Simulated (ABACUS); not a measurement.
Run report: Bi, band-structure run

- system: Bi (Im-3m, 1 atom in the cell)
- method: Kohn-Sham DFT of a periodic cell, MS2, SG15 ONCV 1.2 PBE, no spin polarisation (ABACUS 3.10.1)

The structure derives from a Materials Project entry. It belongs to a series of runs on one base structure; here: bands on the converged density.

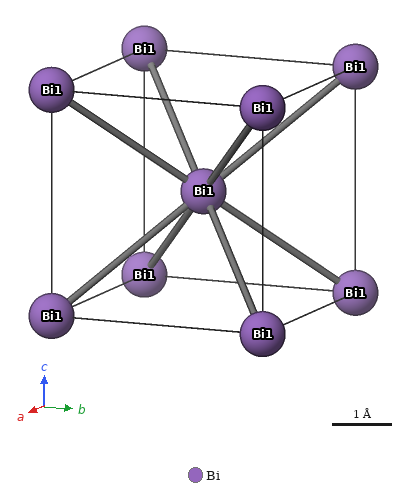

*The structure as given in the input (ball-and-stick view of the cell 2 times as large as that of the calculation, set on its symmetry axes, seen slightly off an axis; atoms are numbered from 1 in the order of the input).*

## Input file
```
INPUT_PARAMETERS
suffix              Bi
calculation         nscf
basis_type          pw
pseudo_dir          ./
symmetry            -1
dft_functional      MGGA_X_MS2+GGA_C_REGTPSS
ecutwfc             76.0
pseudo_rcut         10
nspin               1
nbands              18
ks_solver           dav
smearing_method     fd
smearing_sigma      0.00367493
scf_thr             1e-08
scf_nmax            100
mixing_type         broyden
mixing_beta         0.7
mixing_tau          1
init_chg            file
pw_diag_thr         1e-07
out_band            1
kpar                4
```

## File STRU
```
ATOMIC_SPECIES
Bi 208.9804 Bi_ONCV_PBE-1.2.upf

LATTICE_CONSTANT
1.8897261246

LATTICE_VECTORS
-1.9814305318 1.9814305318 1.9814305318
1.9814305318 -1.9814305318 1.9814305318
1.9814305318 1.9814305318 -1.9814305318

ATOMIC_POSITIONS
Cartesian

Bi
0.0
1
0.0000000000 0.0000000000 0.0000000000 1 1 1
```

## File KPT
```
K_POINTS
8
Line
0.00000000 0.00000000 0.00000000 10 // G
0.50000000 -0.50000000 0.50000000 10 // H
0.00000000 0.00000000 0.50000000 10 // N
0.00000000 0.00000000 0.00000000 10 // G
0.25000000 0.25000000 0.25000000 10 // P
0.50000000 -0.50000000 0.50000000 1 // H
0.25000000 0.25000000 0.25000000 10 // P
0.00000000 0.00000000 0.50000000 1 // N
```

Run on 4 threads of AMD EPYC (Zen 5), 16 GiB of memory available, shared host.

Launch command:
```bash
OMP_NUM_THREADS=1 mpirun -np 4 abacus > log
```

## What the program printed
```
ABACUS v3.10.1

               Atomic-orbital Based Ab-initio Computation at UStc

 ------------------------------------------------------------------------------------

 READING GENERAL INFORMATION
                           global_out_dir = OUT.Bi/
                           global_in_card = INPUT
                               pseudo_dir = ./
                              orbital_dir =
                                    DSIZE = 4
                                    GSIZE = 1

 READING UNITCELL INFORMATION
                                    ntype = 1
                  lattice constant (Bohr) = 1.88973
              lattice constant (Angstrom) = 1

 READING ATOM TYPE 1
                               atom label = Bi
                      L=0, number of zeta = 1
                      L=1, number of zeta = 1
                      L=2, number of zeta = 1
             number of atom for this type = 1

                        TOTAL ATOM NUMBER = 1
CARTESIAN COORDINATES ( UNIT =       1.889726124600 Bohr ).
    atom                   x                   y                   z     mag                  vx                  vy                  vz
tauc_Bi1            0.0000000000        0.0000000000        0.0000000000  0.0000        0.0000000000        0.0000000000        0.0000000000

                          Volume (Bohr^3) = 209.987
                             Volume (A^3) = 31.1169

 Lattice vectors: (Cartesian coordinate: in unit of a_0)
             -1.98143            +1.98143            +1.98143
             +1.98143            -1.98143            +1.98143
             +1.98143            +1.98143            -1.98143
 Reciprocal vectors: (Cartesian coordinate: in unit of 2 pi/a_0)
                   +0           +0.252343           +0.252343
            +0.252343                  +0           +0.252343
            +0.252343           +0.252343                  +0
 The esolver type has been set to : ksdft_pw

                PAO radial cut off (Bohr) = 10

 Read in pseudopotential file is Bi_ONCV_PBE-1.2.upf
                     pseudopotential type = NC
          exchange-correlation functional = PBE
                 nonlocal core correction = 0
                        valence electrons = 15
                                     lmax = 3
                           number of zeta = 0
                     number of projectors = 8
                           L of projector = 0
                           L of projector = 0
                           L of projector = 1
                           L of projector = 1
                           L of projector = 2
                           L of projector = 2
                           L of projector = 3
                           L of projector = 3
 XC functional updated to : MGGA_X_MS2+GGA_C_REGTPSS
          exchange-correlation functional = MGGA_X_MS2+GGA_C_REGTPSS
     initial pseudo atomic orbital number = 0

 SETUP THE ELECTRONS NUMBER
            electron number of element Bi = 15
      total electron number of element Bi = 15
            AUTOSET number of electrons:  = 15
                           occupied bands = 8
                                   NBANDS = 18
                                   NLOCAL = 9

%%%%%%%%%%%%%%%%%%%%%%%%%%%%%%%%%%%%%%%%%%%%%%%%%%%%%%%%%%%%%%%%%%%%%%%%%%%%%%%%%%%%%%%%%%%%%%%%%%%%%%%%%%
 Warning: the number of valence electrons in pseudopotential > 5 for Bi: [Xe] 4f14 5d10 6s2 6p3
 Pseudopotentials with additional electrons can yield (more) accurate outcomes, but may be less efficient.
 If you're confident that your chosen pseudopotential is appropriate, you can safely ignore this warning.
%%%%%%%%%%%%%%%%%%%%%%%%%%%%%%%%%%%%%%%%%%%%%%%%%%%%%%%%%%%%%%%%%%%%%%%%%%%%%%%%%%%%%%%%%%%%%%%%%%%%%%%%%%

 SETUP THE PLANE WAVE BASIS
 energy cutoff for charge/potential (unit:Ry) = 304
            fft grid for charge/potential = [ 36, 36, 36 ]
                        fft grid division = [ 1, 1, 1 ]
        big fft grid for charge/potential = [ 36, 36, 36 ]
                                     nbxx = 46656
                                     nrxx = 46656

 SETUP PLANE WAVES FOR CHARGE/POTENTIAL
                    number of plane waves = 18749
                         number of sticks = 949

 PARALLEL PW FOR CHARGE/POTENTIAL
     PROC   COLUMNS(POT)             PW
        1            949          18749
 --------------- sum -------------------
        1            949          18749
                            number of |g| = 200
                                  max |g| = 27.3811
                                  min |g| = 0

----------- Double Check Mixing Parameters Begin ------------
mixing_type: broyden
mixing_beta: 0.7
mixing_gg0: 1
mixing_gg0_min: 0.1
mixing_ndim: 8
----------- Double Check Mixing Parameters End ------------

 SETUP K-POINTS
                                    nspin = 1
                                   nkstot = 62
K-POINTS DIRECT COORDINATES
 KPOINTS    DIRECT_X    DIRECT_Y    DIRECT_Z  WEIGHT
       1  0.00000000  0.00000000  0.00000000  1.0000
       2  0.05000000 -0.05000000  0.05000000  1.0000
       3  0.10000000 -0.10000000  0.10000000  1.0000
       4  0.15000000 -0.15000000  0.15000000  1.0000
       5  0.20000000 -0.20000000  0.20000000  1.0000
       6  0.25000000 -0.25000000  0.25000000  1.0000
       7  0.30000000 -0.30000000  0.30000000  1.0000
       8  0.35000000 -0.35000000  0.35000000  1.0000
       9  0.40000000 -0.40000000  0.40000000  1.0000
      10  0.45000000 -0.45000000  0.45000000  1.0000
      11  0.50000000 -0.50000000  0.50000000  1.0000
      12  0.45000000 -0.45000000  0.50000000  1.0000
      13  0.40000000 -0.40000000  0.50000000  1.0000
      14  0.35000000 -0.35000000  0.50000000  1.0000
      15  0.30000000 -0.30000000  0.50000000  1.0000
      16  0.25000000 -0.25000000  0.50000000  1.0000
      17  0.20000000 -0.20000000  0.50000000  1.0000
      18  0.15000000 -0.15000000  0.50000000  1.0000
      19  0.10000000 -0.10000000  0.50000000  1.0000
      20  0.05000000 -0.05000000  0.50000000  1.0000
      21  0.00000000  0.00000000  0.50000000  1.0000
      22  0.00000000  0.00000000  0.45000000  1.0000
      23  0.00000000  0.00000000  0.40000000  1.0000
      24  0.00000000  0.00000000  0.35000000  1.0000
      25  0.00000000  0.00000000  0.30000000  1.0000
      26  0.00000000  0.00000000  0.25000000  1.0000
      27  0.00000000  0.00000000  0.20000000  1.0000
      28  0.00000000  0.00000000  0.15000000  1.0000
      29  0.00000000  0.00000000  0.10000000  1.0000
      30  0.00000000  0.00000000  0.05000000  1.0000
[... 32 further k points ...]

           k-point number in this process = 16
       minimum distributed K point number = 15

[... K-POINTS CARTESIAN COORDINATES: 16 rows ...]

[... K-POINTS DIRECT COORDINATES: 16 rows ...]

 SETUP PLANE WAVES FOR WAVE FUNCTIONS
     energy cutoff for wavefunc (unit:Ry) = 76
              fft grid for wave functions = [ 36, 36, 36 ]
                    number of plane waves = 3055
                         number of sticks = 283

 PARALLEL PW FOR WAVE FUNCTIONS
     PROC   COLUMNS(POT)             PW
        1            283           3055
 --------------- sum -------------------
        1            283           3055

 SETUP NONLOCAL PSEUDOPOTENTIALS IN PLANE WAVE BASIS
 Bi non-local projectors:
 projector 1 L=0
 projector 2 L=0
 projector 3 L=1
 projector 4 L=1
 projector 5 L=2
 projector 6 L=2
 projector 7 L=3
 projector 8 L=3
      TOTAL NUMBER OF NONLOCAL PROJECTORS = 32

 Init Non-Local PseudoPotential table :
 Init Non-Local-Pseudopotential done.

                                     npwx = 2382

 -------------------------------------------
 NONSELF-CONSISTENT
 -------------------------------------------
                                 init_chg = file
 try to read charge from file
 Read in the charge density: OUT.Bi//Bi-CHARGE-DENSITY.restart
 try to read kinetic energy density from file
 Read in the kinetic energy density: OUT.Bi//Bi-TAU-DENSITY.restart

 PW ALGORITHM --------------- ION=   1  ELEC=   1--------------------------------
 k(1/62) Iter steps (avg)=11 threshold=1e-07
 k(2/62) Iter steps (avg)=11 threshold=1e-07
 k(3/62) Iter steps (avg)=11 threshold=1e-07
 k(4/62) Iter steps (avg)=16 threshold=1e-07
 k(5/62) Iter steps (avg)=20 threshold=1e-07
 k(6/62) Iter steps (avg)=21 threshold=1e-07
 k(7/62) Iter steps (avg)=20 threshold=1e-07
 k(8/62) Iter steps (avg)=20 threshold=1e-07
 k(9/62) Iter steps (avg)=17 threshold=1e-07
 k(10/62) Iter steps (avg)=17 threshold=1e-07
 k(11/62) Iter steps (avg)=16 threshold=1e-07
 k(12/62) Iter steps (avg)=17 threshold=1e-07
 k(13/62) Iter steps (avg)=17 threshold=1e-07
 k(14/62) Iter steps (avg)=22 threshold=1e-07
 k(15/62) Iter steps (avg)=26 threshold=1e-07
 k(16/62) Iter steps (avg)=27 threshold=1e-07
[... levels at 16 k points of this process ...]

 Density error is 0.00000000000
                          Error Threshold = 1.00000000000e-07
----------------------------------------------------------
     Energy           Rydberg                 eV
----------------------------------------------------------
 E_KohnSham     -134.3153335025      -1827.4538644040
 E_KS(sigma->0) -134.3152317586      -1827.4524801082
 E_Harris       -134.3153335025      -1827.4538644040
 E_band         -3.3867092604        -46.0785434112
 E_one_elec     -36.8269492654       -501.0563499666
 E_Hartree      25.9565741038        353.1573083715
 E_xc           -14.1033321929       -191.8856786104
 E_Ewald        -109.3414226603      -1487.6663756068
 E_entropy(-TS) -0.0002034877        -0.0027685917
 E_descf        0.0000000000         0.0000000000
 E_exx          0.0000000000         0.0000000000
 E_Fermi        0.9848458664         13.3995154348
----------------------------------------------------------

 charge density convergence is achieved
 final etot is -1827.4538644 eV
 EFERMI = 13.399515435 eV

 STATE ENERGY(eV) AND OCCUPATIONS    NSPIN == 1
 1/16 kpoint (Cartesian) = 0.0000 0.0000 0.0000 (2315 pws)
       1       -8.74815      0.0322581
       2       -8.74815      0.0322581
       3       -8.74815      0.0322581
       4       -8.60789      0.0322581
       5       -8.60789      0.0322581
       6       0.264986      0.0322581
       7        19.0497    2.70097e-51
       8        19.0497    2.70097e-51
       9        19.0497    2.70097e-51
      10        23.5045        0.00000
      11        24.7459        0.00000
      12        24.7459        0.00000
      13        24.7459        0.00000
      14        25.8719        0.00000
      15        25.8719        0.00000
      16        25.8719        0.00000
      17        27.1739        0.00000
      18        27.1739        0.00000

 2/16 kpoint (Cartesian) = 0.0000 0.025234 0.0000 (2331 pws)
       1       -8.74444      0.0322581
       2       -8.74444      0.0322581
       3       -8.74304      0.0322581
       4       -8.61151      0.0322581
       5       -8.60737      0.0322581
       6       0.357788      0.0322581
       7        18.2932    1.00542e-44
       8        18.7558    9.65728e-49
       9        18.7558    9.65728e-49
      10        23.9743        0.00000
      11        24.2154        0.00000
      12        24.3385        0.00000
      13        24.3385        0.00000
      14        25.9154        0.00000
      15        26.8063        0.00000
      16        26.8063        0.00000
      17        27.5016        0.00000
      18        28.1162        0.00000

 3/16 kpoint (Cartesian) = 0.0000 0.050469 0.0000 (2343 pws)
       1       -8.73332      0.0322581
       2       -8.73332      0.0322581
       3       -8.72822      0.0322581
       4       -8.62205      0.0322581
       5       -8.60711      0.0322581
       6       0.634395      0.0322581
       7        16.8496    3.47942e-32
       8        17.9681    6.70503e-42
       9        17.9681    6.70503e-42
      10        22.7384    2.46890e-83
      11        24.1788        0.00000
      12        24.1788        0.00000
      13        25.3167        0.00000
      14        26.0474        0.00000
      15        28.4435        0.00000
      16        28.4435        0.00000
      17        28.6429        0.00000
      18        29.8564        0.00000

 4/16 kpoint (Cartesian) = 0.0000 0.075703 0.0000 (2339 pws)
       1       -8.71488      0.0322581
       2       -8.71488      0.0322581
       3       -8.70516      0.0322581
       4       -8.63857      0.0322581
       5       -8.61045      0.0322581
       6        1.08839      0.0322581
       7        15.3917    1.60200e-19
       8        16.9151    9.39032e-33
       9        16.9151    9.39032e-33
      10        21.5692    3.52811e-73
      11        24.4928        0.00000
      12        24.4928        0.00000
      13        26.1042        0.00000
      14        26.2723        0.00000
      15        30.1286        0.00000
      16        30.2982        0.00000
      17        30.2982        0.00000
      18        31.8367        0.00000

 5/16 kpoint (Cartesian) = 0.0000 0.10094 0.0000 (2342 pws)
       1       -8.68968      0.0322581
       2       -8.68968      0.0322581
       3       -8.67613      0.0322581
       4       -8.65954      0.0322581
       5       -8.62102      0.0322581
       6        1.70564      0.0322581
       7        14.1100    2.17293e-08
       8        15.8026    4.31794e-23
       9        15.8026    4.31794e-23
      10        20.5441    2.82624e-64
      11        25.1681        0.00000
      12        25.1681        0.00000
      13        26.5953        0.00000
      14        26.7689        0.00000
      15        29.0181        0.00000
      16        32.2161        0.00000
      17        32.2161        0.00000
      18        33.9213        0.00000

 6/16 kpoint (Cartesian) = 0.0000 0.12617 0.0000 (2350 pws)
       1       -8.68301      0.0322581
       2       -8.65913      0.0322581
       3       -8.65913      0.0322581
       4       -8.64398      0.0322581
       5       -8.64084      0.0322581
       6        2.45889      0.0322581
       7        13.0731      0.0322109
       8        14.7527    5.69303e-14
       9        14.7527    5.69303e-14
      10        19.6791    9.21694e-57
      11        26.1155        0.00000
      12        26.1155        0.00000
      13        26.5193        0.00000
      14        27.0197        0.00000
      15        27.5536        0.00000
      16        34.0540        0.00000
      17        34.0540        0.00000
      18        35.9743        0.00000

[... levels at 10 further k points ...]

 --------------------------------------------
 !FINAL_ETOT_IS -1827.453864404012 eV
 --------------------------------------------

 Output bands in file: OUT.Bi/BANDS_1.dat
```

## Standard output
```
ABACUS v3.10.1

               Atomic-orbital Based Ab-initio Computation at UStc

 dft_functional readin is: MGGA_X_MS2+GGA_C_REGTPSS
 dft_functional in pseudopot file is: PBE
 Please make sure this is what you need

%%%%%%%%%%%%%%%%%%%%%%%%%%%%%%%%%%%%%%%%%%%%%%%%%%%%%%%%%%%%%%%%%%%%%%%%%%%%%%%%%%%%%%%%%%%%%%%%%%%%%%%%%
 Warning: the number of valence electrons in pseudopotential > 5 for Bi: [Xe] 4f14 5d10 6s2 6p3
 Pseudopotentials with additional electrons can yield (more) accurate outcomes, but may be less efficient.
 If you're confident that your chosen pseudopotential is appropriate, you can safely ignore this warning.
%%%%%%%%%%%%%%%%%%%%%%%%%%%%%%%%%%%%%%%%%%%%%%%%%%%%%%%%%%%%%%%%%%%%%%%%%%%%%%%%%%%%%%%%%%%%%%%%%%%%%%%%%

 UNIFORM GRID DIM        : 36 * 36 * 36
 UNIFORM GRID DIM(BIG)   : 36 * 36 * 36
func,idMGGA_X_MS2 223
func,idGGA_C_REGTPSS 83
 ---------------------------------------------------------
 ---------------------------------------------------------
 SPIN    KPOINTS         PROCESSORS  THREADS
 1       62              4           4
 ---------------------------------------------------------
 Use plane wave basis
 ---------------------------------------------------------
 ELEMENT NATOM       XC
 Bi      1
 ---------------------------------------------------------
 Initial plane wave basis and FFT box
 ---------------------------------------------------------
 -------------------------------------------
 NONSELF-CONSISTENT :
 -------------------------------------------
 START CHARGE      : file
 ITER       ETOT/eV          EDIFF/eV         DRHO         DKIN     TIME/s
 DA1     -1.82745386e+03   0.00000000e+00   0.0000e+00   0.0000e+00   7.23
```

## Results in brief

| quantity | value |
| --- | --- |
| outcome | converged |
| space group (tolerance 0.01 Å) | Im-3m (229) |
| electrons treated | 15 |
| Fermi energy of the self-consistent step | 13.639 eV |
| wall time | 7.5 s (CPU time 30 s) |
| peak memory | 0.36 GiB |

Spin–orbit coupling is left out, which matters for Bi.
